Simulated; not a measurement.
# Geometry relaxation, with input and output: C$_{2}$H$_{8}$Si

- system: C$_{2}$H$_{8}$Si
- method: RKS PBE0-D4/def2-TZVP

Figures and captions count atoms from 1; the log counts them from 0 in places.

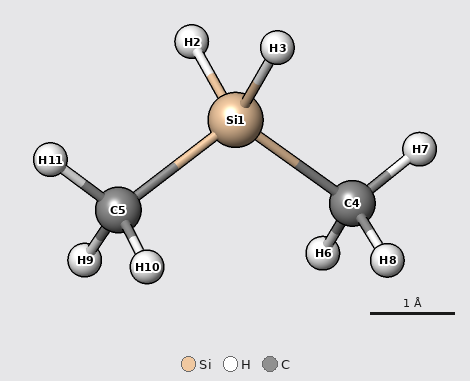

**Figure 1.** The input geometry (ball-and-stick view, seen at a tilt; atoms are numbered from 1 in the order of the input).

## Input file
```yaml
crystal:
  periodic: [false, false, false]
  atoms:
    - {symbol: Si, position_ang: [0.382528, 0.377913, 0.661059]}
    - {symbol: H, position_ang: [0.052064, -0.831585, 1.488301]}
    - {symbol: H, position_ang: [1.107325, 1.307509, 1.571533]}
    - {symbol: C, position_ang: [-1.210113, 1.151497, 0.067800]}
    - {symbol: C, position_ang: [1.484524, -0.145704, -0.752734]}
    - {symbol: H, position_ang: [-1.769692, 0.451845, -0.557981]}
    - {symbol: H, position_ang: [-1.845628, 1.439450, 0.908094]}
    - {symbol: H, position_ang: [-1.006240, 2.047406, -0.523986]}
    - {symbol: H, position_ang: [0.972709, -0.866728, -1.394924]}
    - {symbol: H, position_ang: [1.761908, 0.716306, -1.364615]}
    - {symbol: H, position_ang: [2.403119, -0.608924, -0.386073]}
basis:
  gaussian: {orbitals: def2-TZVP}
hamiltonian: {xc: pbe0, dispersion: d4}
relax: {f_tol: 0.005, max_steps: 200}
```

Machine: 8 threads of Intel Xeon, 31 GiB of memory available, shared host.

Launch command:
```bash
dft run in.yaml --threads 8 --pin off --events-out ev --progress --plain --max-ram 19148MiB
```

## Output
```
Functional definition: PBE0
  name "PBE0"
  cite "Adamo & Barone, J. Chem. Phys. 110, 6158 (1999) doi:10.1063/1.478522"
  cite "Perdew, Burke & Ernzerhof, Phys. Rev. Lett. 77, 3865 (1996) doi:10.1103/PhysRevLett.77.3865"
  parent pbe
  parameter a = 0.25
  parameter kappa = 0.804
  parameter beta = 0.06672455060314922
  exchange = (1 - a)*pbe_x(kappa = kappa, mu = beta*pi^2/3) + a*exact_x
  correlation = pbe_c(beta = beta)
980 factors; their error is unknown
mean field evaluation 1: about -10068.4816 eV, gradient 6.4e1 eV
mean field evaluation 2: about -10065.6571 eV, gradient 6.7e1 eV
mean field evaluation 4: about -10077.5474 eV, gradient 1.3e0 eV
mean field evaluation 8: about -10077.5754 eV, gradient 2.9e-1 eV
mean field -10077.57553586 eV, -370.3440701167 hartree, gradient 7.9e-5 eV, S^2 0.000000; 0 other end points of the search recorded, 0 dependent functions left out
the calculation of the forces begins
reference -10077.57556725 eV, -370.3440712702 hartree; 17, 17 occupied and 130, 130 virtual orbitals, 980 factors
relax step   1: F+E_penalty+E_count = -10077.72087125 eV  Δ(F+E_penalty+E_count) = +0.000e0 eV  max|allowed force component| = 3.588e-1 eV/Å  Δτ_max = 0.0000 Å  (24 SCF iters, accepted)
these checks for a lower state are left out or cut short: starts, cluster_reference, orbital_swaps, neighbouring_geometries, increment
980 factors; their error is unknown
mean field evaluation 16: about -10077.5535 eV, gradient 1.4e0 eV
mean field -10077.57977060 eV, -370.3442257405 hartree, gradient 5.1e-6 eV, S^2 0.000000; 0 other end points of the search recorded, 0 dependent functions left out
the calculation of the forces begins
reference -10077.57980201 eV, -370.3442268951 hartree; 17, 17 occupied and 130, 130 virtual orbitals, 980 factors
relax step   2: F+E_penalty+E_count = -10077.72527374 eV  Δ(F+E_penalty+E_count) = -4.402e-3 eV  max|allowed force component| = 5.786e-2 eV/Å  Δτ_max = 0.0258 Å  (28 SCF iters, accepted)
these checks for a lower state are left out or cut short: starts, cluster_reference, orbital_swaps, neighbouring_geometries, increment
980 factors; their error is unknown
mean field -10077.58040637 eV, -370.3442491048 hartree, gradient 5.1e-6 eV, S^2 0.000000; 0 other end points of the search recorded, 0 dependent functions left out
the calculation of the forces begins
reference -10077.58043779 eV, -370.3442502594 hartree; 17, 17 occupied and 130, 130 virtual orbitals, 980 factors
relax step   3: F+E_penalty+E_count = -10077.72581583 eV  Δ(F+E_penalty+E_count) = -5.421e-4 eV  max|allowed force component| = 1.318e-2 eV/Å  Δτ_max = 0.0071 Å  (30 SCF iters, accepted)
these checks for a lower state are left out or cut short: starts, cluster_reference, orbital_swaps, neighbouring_geometries, increment
980 factors; their error is unknown
mean field evaluation 32: about -10077.5804 eV, gradient 2.9e-1 eV
mean field -10077.58047800 eV, -370.3442517372 hartree, gradient 5.1e-6 eV, S^2 0.000000; 0 other end points of the search recorded, 0 dependent functions left out
the calculation of the forces begins
reference -10077.58050943 eV, -370.3442528921 hartree; 17, 17 occupied and 130, 130 virtual orbitals, 980 factors
relax step   4: F+E_penalty+E_count = -10077.72585630 eV  Δ(F+E_penalty+E_count) = -4.046e-5 eV  max|allowed force component| = 5.569e-3 eV/Å  Δτ_max = 0.0044 Å  (30 SCF iters, accepted)
these checks for a lower state are left out or cut short: starts, cluster_reference, orbital_swaps, neighbouring_geometries, increment
980 factors; their error is unknown
mean field -10077.58046278 eV, -370.3442511779 hartree, gradient 9.8e-6 eV, S^2 0.000000; 0 other end points of the search recorded, 0 dependent functions left out
the calculation of the forces begins
reference -10077.58049421 eV, -370.3442523327 hartree; 17, 17 occupied and 130, 130 virtual orbitals, 980 factors
relax step   5: F+E_penalty+E_count = -10077.72586108 eV  Δ(F+E_penalty+E_count) = -4.783e-6 eV  max|allowed force component| = 4.854e-4 eV/Å  Δτ_max = 0.0016 Å  (21 SCF iters, accepted)
```

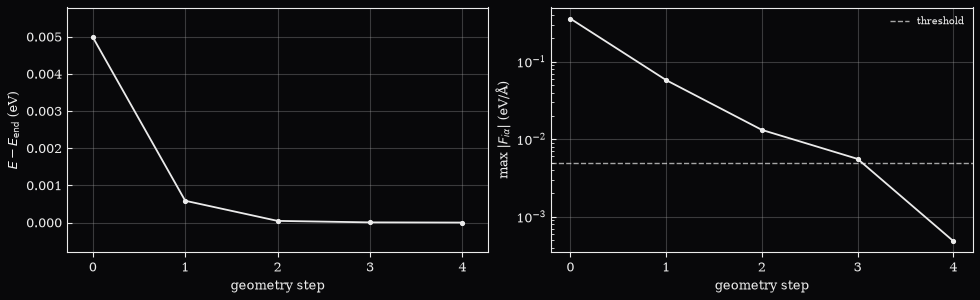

**Figure 2.** Progress of the relaxation, step by step (the first geometry is step 0 here and step 1 in the log).

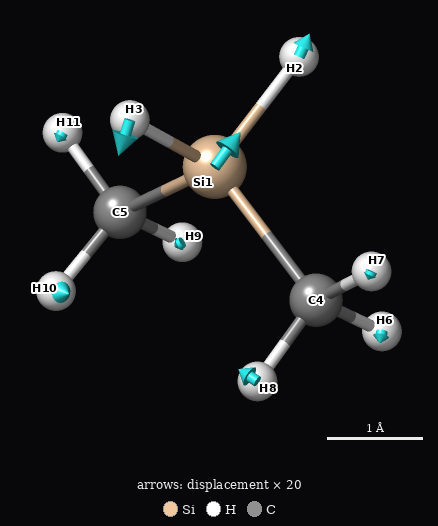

**Figure 3.** The starting structure with the displacements as teal arrows, magnified 20 times (ball-and-stick view, seen at a tilt). The two geometries are laid on each other by the best rigid fit. After 4 geometry steps the energy has fallen by 0.005 eV. The largest force component goes from 0.36 to 0.00049 eV/Å. The largest move after the best rigid fit is that of Si1, 0.024 Å. Largest moves by element: Si 0.024 Å, H 0.020 Å, C 0.004 Å. Among the contacts that change: Si1–H2 1.502 → 1.491 Å, Si1–C4 1.867 → 1.872 Å. (Atoms are counted from 1 in the order of the input.)

```
980 factors; their error is unknown
mean field -10077.58046278 eV, -370.3442511779 hartree, gradient 1.1e-5 eV, S^2 0.000000; 1 other end points of the search recorded, 0 dependent functions left out
the calculation of the forces begins
reference -10077.58049421 eV, -370.3442523327 hartree; 17, 17 occupied and 130, 130 virtual orbitals, 980 factors
Total energy: -10077.72589250 eV, -370.3495956215 hartree
Atom 0 at     0.377633     0.359089     0.674573 Å, force     0.000130    -0.000040     0.000415 eV/Å
Atom 1 at     0.051144    -0.840091     1.498812 Å, force    -0.000006    -0.000023    -0.000002 eV/Å
Atom 2 at     1.106974     1.317443     1.554127 Å, force     0.000024     0.000123    -0.000108 eV/Å
Atom 3 at    -1.206587     1.149913     0.067442 Å, force    -0.000002     0.000034    -0.000485 eV/Å
Atom 4 at     1.481238    -0.144402    -0.751024 Å, force    -0.000220     0.000114    -0.000394 eV/Å
Atom 5 at    -1.771293     0.457346    -0.561800 Å, force    -0.000156    -0.000122    -0.000047 eV/Å
Atom 6 at    -1.845319     1.442054     0.904054 Å, force     0.000047    -0.000140     0.000246 eV/Å
Atom 7 at    -0.993800     2.044947    -0.522583 Å, force    -0.000003     0.000247     0.000138 eV/Å
Atom 8 at     0.976131    -0.865371    -1.398757 Å, force    -0.000001    -0.000216    -0.000055 eV/Å
Atom 9 at     1.752636     0.722687    -1.358472 Å, force     0.000192     0.000115     0.000036 eV/Å
Atom 10 at     2.403747    -0.604629    -0.389898 Å, force    -0.000005    -0.000092     0.000256 eV/Å
Dipole moment:    -0.038549     0.023040    -0.163028 e Å
```

## Trajectory as extended XYZ (Å, eV, eV/Å), 5 frames, from step=1 to step=5
```
11
Properties=species:S:1:pos:R:3:forces:R:3 step=1 energy=-10077.72087
Si    0.3825    0.3779    0.6611   -0.0761  -0.3588   0.3104
H     0.0521   -0.8316    1.4883    0.0273   0.1189  -0.0987
H     1.1073    1.3075    1.5715    0.0233   0.0828  -0.0548
C    -1.2101    1.1515    0.0678    0.0147   0.0839  -0.0594
C     1.4845   -0.1457   -0.7527    0.0243   0.0788  -0.0613
H    -1.7697    0.4518   -0.5580   -0.0028   0.0050   0.0017
H    -1.8456    1.4394    0.9081    0.0054  -0.0084   0.0014
H    -1.0062    2.0474   -0.5240   -0.0346   0.0125  -0.0138
H     0.9727   -0.8667   -1.3949    0.0055   0.0006  -0.0007
H     1.7619    0.7163   -1.3646    0.0203  -0.0136  -0.0308
H     2.4031   -0.6089   -0.3861   -0.0074  -0.0018   0.0060
11
Properties=species:S:1:pos:R:3:forces:R:3 step=2 energy=-10077.72527
Si    0.3766    0.3569    0.6749    0.0150   0.0051   0.0374
H     0.0467   -0.8480    1.4964    0.0172   0.0579  -0.0347
H     1.1061    1.3160    1.5537   -0.0013  -0.0129   0.0163
C    -1.2031    1.1510    0.0667   -0.0346  -0.0010  -0.0038
C     1.4801   -0.1408   -0.7503    0.0143  -0.0247  -0.0183
H    -1.7681    0.4543   -0.5575   -0.0177   0.0040  -0.0043
H    -1.8388    1.4455    0.9045   -0.0167   0.0024  -0.0005
H    -0.9945    2.0440   -0.5282    0.0157  -0.0121   0.0104
H     0.9740   -0.8647   -1.3938    0.0100  -0.0094  -0.0126
H     1.7509    0.7233   -1.3626   -0.0121   0.0011   0.0186
H     2.4027   -0.5987   -0.3873    0.0102  -0.0103  -0.0086
11
Properties=species:S:1:pos:R:3:forces:R:3 step=3 energy=-10077.72582
Si    0.3777    0.3597    0.6738    0.0056   0.0023   0.0132
H     0.0490   -0.8417    1.4942    0.0017   0.0025   0.0018
H     1.1067    1.3155    1.5566   -0.0012  -0.0014  -0.0019
C    -1.2059    1.1508    0.0676   -0.0098   0.0024  -0.0061
C     1.4817   -0.1432   -0.7508    0.0035  -0.0041  -0.0099
H    -1.7713    0.4558   -0.5584   -0.0038   0.0017  -0.0011
H    -1.8429    1.4444    0.9049   -0.0034   0.0003   0.0011
H    -0.9959    2.0445   -0.5255    0.0044  -0.0015   0.0024
H     0.9764   -0.8663   -1.3961    0.0027  -0.0015  -0.0030
H     1.7528    0.7219   -1.3612   -0.0022   0.0016   0.0042
H     2.4043   -0.6022   -0.3885    0.0025  -0.0024  -0.0007
11
Properties=species:S:1:pos:R:3:forces:R:3 step=4 energy=-10077.72586
Si    0.3775    0.3590    0.6744   -0.0004   0.0002  -0.0015
H     0.0507   -0.8407    1.4981    0.0011   0.0039  -0.0023
H     1.1069    1.3171    1.5546   -0.0024  -0.0028  -0.0033
C    -1.2069    1.1502    0.0674    0.0030  -0.0013   0.0049
C     1.4816   -0.1444   -0.7513    0.0002   0.0003   0.0056
H    -1.7725    0.4575   -0.5608    0.0000  -0.0014  -0.0018
H    -1.8449    1.4429    0.9045    0.0008  -0.0003  -0.0003
H    -0.9946    2.0449   -0.5232    0.0012   0.0004  -0.0005
H     0.9772   -0.8660   -1.3987   -0.0017  -0.0006  -0.0011
H     1.7531    0.7224   -1.3591   -0.0008   0.0011   0.0001
H     2.4042   -0.6041   -0.3896   -0.0010   0.0005   0.0002
11
Properties=species:S:1:pos:R:3:forces:R:3 step=5 energy=-10077.72586
Si    0.3776    0.3591    0.6746    0.0001   0.0000   0.0004
H     0.0511   -0.8401    1.4988    0.0000   0.0000   0.0000
H     1.1070    1.3174    1.5541    0.0000   0.0001  -0.0001
C    -1.2066    1.1499    0.0674    0.0000   0.0000  -0.0005
C     1.4812   -0.1444   -0.7510   -0.0002   0.0001  -0.0004
H    -1.7713    0.4573   -0.5618   -0.0002  -0.0001   0.0000
H    -1.8453    1.4421    0.9041    0.0000  -0.0001   0.0002
H    -0.9938    2.0449   -0.5226    0.0000   0.0002   0.0001
H     0.9761   -0.8654   -1.3988    0.0000  -0.0002  -0.0001
H     1.7526    0.7227   -1.3585    0.0002   0.0001   0.0000
H     2.4037   -0.6046   -0.3899    0.0000  -0.0001   0.0003
```

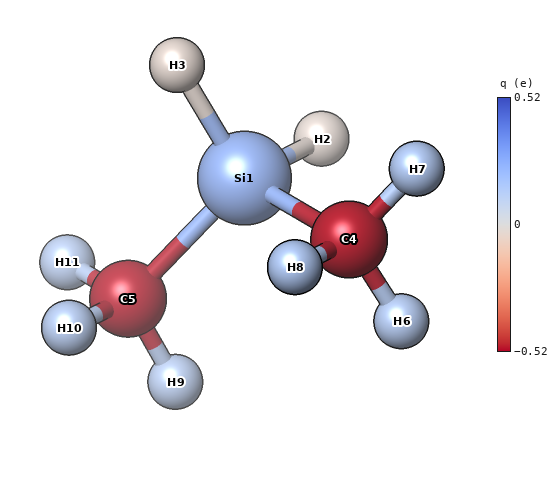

**Figure 4.** Mulliken charges, as the colour of each atom (ball-and-stick view, seen at a tilt; atoms are numbered from 1 in the order of the input; Mulliken charges depend strongly on the basis). By element: Si +0.25, H −0.04 to +0.14 and C −0.50 e.

## Key numbers

```tsv
quantity	value
outcome	converged
total energy	−10077.7259 eV
mean-field energy	−10077.5805 eV
dispersion energy	−0.1454 eV
SCF solution under orbital rotations	stable
largest force (length of the vector) at the end	under 0.001 eV/Å
dipole moment	0.81 D
wall time	3 s (CPU time 19 s)
peak memory	0.53 GiB
```
